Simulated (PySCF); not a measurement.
**F2 (fluorine): M06-L/cc-pVTZ**

What is the vertical ionisation energy of F2 (fluorine) at M06-L/cc-pVTZ? The job is set up through a Python script.

The calculation is run with PySCF 2.14.0.

1 further run of the same task is left out (set aside as unsound or not needed). Runs told in other sessions of the task aren't counted.

**The experiment to reproduce.**

NIST CCCBDB; in doubt, as an older value, an estimate or one at odds with other calculations quotes, for the gas: vertical ionisation energy 15.7 eV.

How close the calculation comes is told below.

### Step 1. The system as given

The species is F2 (2 atoms), meant as a singlet with charge 0. SMILES: `FF`. Geometry: relaxed at PBE0-D4/def2-TZVP.

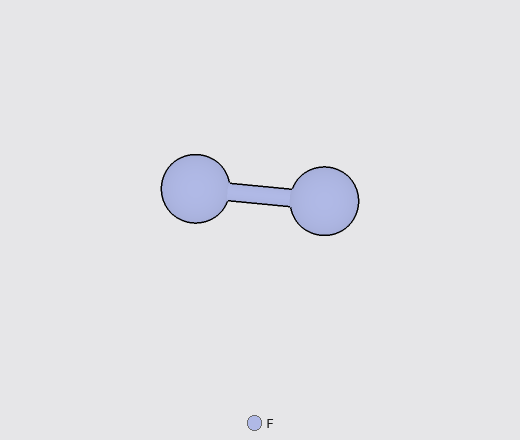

The structure, seen from a chosen angle (fluorine light blue).

### Step 2. The energy at M06-L/cc-pVTZ

The input, input.py:

```python
from pyscf import gto, dft

mol = gto.M(
    atom='F -0.583900 0.212400 -0.295000; F 0.583900 -0.212400 0.295000',
    verbose=4,
    max_memory=1860,
    basis='cc-pvtz',
)

mf = dft.RKS(mol)
mf.xc = 'm06-l'
mf.grids.level = 5
mf.conv_tol = 1e-10
mf.kernel()
if not mf.converged:
    mf = mf.newton().run(mf.mo_coeff, mf.mo_occ)

energy = mf.e_tot
print('Final energy', energy)
```

Started as:

```bash
$ OMP_NUM_THREADS=1 python input.py
```

Standard output:

```text
<dir> SyntaxWarning: invalid escape sequence '\W'
  S = {(paw_set(r)[0], bool(re.search(r"spin_orbit\W+true|paw_fr", str((r.get("files") or {}).get("input") or "")) or re.search("(?i)spin.orbit\W+(value\W+)?(true|yes)|value\W+spin-orbit", json.dumps(r.get("inputs"), default=str)))) for r in records}

PySCF version 2.14.0

[INPUT] num. atoms = 2
[INPUT] num. electrons = 18
[INPUT] charge = 0
[INPUT] spin (= nelec alpha-beta = 2S) = 0
[INPUT] symmetry False subgroup None
[INPUT] Mole.unit = angstrom
[INPUT] Symbol           X                Y                Z      unit          X                Y                Z       unit  Magmom
[INPUT]  1 F     -0.583900000000   0.212400000000  -0.295000000000 AA   -1.103411084134   0.401377828858  -0.557469206747 Bohr   0.0
[INPUT]  2 F      0.583900000000  -0.212400000000   0.295000000000 AA    1.103411084134  -0.401377828858   0.557469206747 Bohr   0.0

nuclear repulsion = 31.1594507629376
number of shells = 18
number of NR pGTOs = 84
number of NR cGTOs = 60
basis = cc-pvtz
ecp = {}

******** <class 'pyscf.dft.rks.RKS'> ********
method = RKS
initial guess = minao
damping factor = 0
level_shift factor = 0
DIIS = <class 'pyscf.scf.diis.CDIIS'>
diis_start_cycle = 1
diis_space = 8
diis_damp = 0
SCF conv_tol = 1e-10
SCF conv_tol_grad = None
SCF max_cycles = 50
direct_scf = True
direct_scf_tol = 1e-13
XC library pyscf.dft.libxc version 7.0.0
    S. Lehtola, C. Steigemann, M. J.T. Oliveira, and M. A.L. Marques.,  SoftwareX 7, 1–5 (2018)
XC functionals = m06-l
    Y. Zhao and D. G. Truhlar.,  Theor. Chem. Acc. 120, 215 (2008)
radial grids:
    Treutler-Ahlrichs [JCP 102, 346 (1995); DOI:10.1063/1.469408] (M4) radial grids

becke partition: Becke, JCP 88, 2547 (1988); DOI:10.1063/1.454033
pruning grids: <function nwchem_prune>
grids dens level: 5
symmetrized grids: False
atomic radii adjust function: <function treutler_atomic_radii_adjust>
small_rho_cutoff = 0
Set gradient conv threshold to 1e-05
Initial guess from minao.
tot grids = 87760
init E= -199.66589769917
  HOMO = -0.377370621107592  LUMO = -0.17558157394663  gap/eV = 5.49096
cycle= 1 E= -199.540984815593  delta_E= 0.125  |g|= 0.235  |ddm|= 1.11
  HOMO = -0.348890544609443  LUMO = -0.164133708673605  gap/eV = 5.02749
cycle= 2 E= -199.545288635134  delta_E= -0.0043  |g|= 0.108  |ddm|= 0.122
  HOMO = -0.352129653755213  LUMO = -0.162066455867887  gap/eV = 5.17188
cycle= 3 E= -199.546707129291  delta_E= -0.00142  |g|= 0.0139  |ddm|= 0.0393
  HOMO = -0.353100946721077  LUMO = -0.162460113422799  gap/eV = 5.18760
cycle= 4 E= -199.546729652135  delta_E= -2.25e-05  |g|= 0.00193  |ddm|= 0.00441
  HOMO = -0.352528490527319  LUMO = -0.161806058181613  gap/eV = 5.18982
cycle= 5 E= -199.546730017057  delta_E= -3.65e-07  |g|= 0.00099  |ddm|= 0.00127
  HOMO = -0.352696003588111  LUMO = -0.161983343635502  gap/eV = 5.18956
cycle= 6 E= -199.546730139819  delta_E= -1.23e-07  |g|= 1.56e-05  |ddm|= 0.00039
  HOMO = -0.352699414392935  LUMO = -0.161986155534672  gap/eV = 5.18957
cycle= 7 E= -199.546730139848  delta_E= -2.83e-11  |g|= 1.82e-07  |ddm|= 6.46e-06
  HOMO = -0.352699388619762  LUMO = -0.161986142894586  gap/eV = 5.18957
Extra cycle  E= -199.546730139848  delta_E= -5.97e-13  |g|= 1.25e-07  |ddm|= 1.23e-07
converged SCF energy = -199.546730139848
Final energy -199.54673013984836
```

Wall time 5.1 s (1 thread of Arm Neoverse V1, shared host); peak memory 0.31 GiB.

### Step 3. The doublet cation

The input, input.py:

```python
from pyscf import gto, dft

system = gto.M(
    atom='F -0.583900 0.212400 -0.295000; F 0.583900 -0.212400 0.295000',
    max_memory=1860,
    verbose=3,
    spin=1,
    charge=1,
    basis='cc-pvtz',
)

myscf = dft.UKS(system)
myscf.xc = 'm06-l'
myscf.conv_tol = 1e-10
myscf.grids.level = 5
myscf.kernel()
if not myscf.converged:
    myscf = myscf.newton().run(myscf.mo_coeff, myscf.mo_occ)

energy = myscf.e_tot
print('E(%s) = %.9f' % ('M06-L', energy))
```

Started as:

```bash
$ OMP_NUM_THREADS=1 python input.py
```

Standard output:

```text
<dir> SyntaxWarning: invalid escape sequence '\W'
  S = {(paw_set(r)[0], bool(re.search(r"spin_orbit\W+true|paw_fr", str((r.get("files") or {}).get("input") or "")) or re.search("(?i)spin.orbit\W+(value\W+)?(true|yes)|value\W+spin-orbit", json.dumps(r.get("inputs"), default=str)))) for r in records}

WARN: HOMO -0.377370621107593 >= LUMO -0.377370621107586

converged SCF energy = -198.980791445674  <S^2> = 0.75320559  2S+1 = 2.003203
E(M06-L) = -198.980791446
```

It took 10 s on 1 thread of Arm Neoverse V1, shared host; peak memory 0.33 GiB.

### Step 4. What came out

At M06-L/cc-pVTZ:

| quantity | value |
| --- | --- |
| singlet F2: total energy | -199.54673 Eh |
| singlet F2: dipole moment | 0.00 D |
| singlet F2: HOMO energy | -9.60 eV |
| singlet F2: LUMO energy | -4.41 eV |
| singlet F2: HOMO–LUMO gap | 5.19 eV |
| doublet cation: total energy | -198.98079 Eh |
| doublet cation: HOMO energy (highest over α and β) | -21.97 eV |
| doublet cation: LUMO energy (lowest over α and β) | -21.08 eV |
| doublet cation: ⟨S²⟩ | 0.753 |
| vertical ionisation energy (to the doublet cation) | 15.400 eV |

**Reading.** Removing an electron at fixed nuclei costs 15.40 eV (1486 kJ/mol). The negative HOMO energy of the first species, 9.60 eV, lies 5.80 eV below that difference. The measured vertical value is 15.70 eV (NIST CCCBDB; in doubt, as an older value, an estimate or one at odds with other calculations): this level is 0.30 eV (1.9 %) too low.
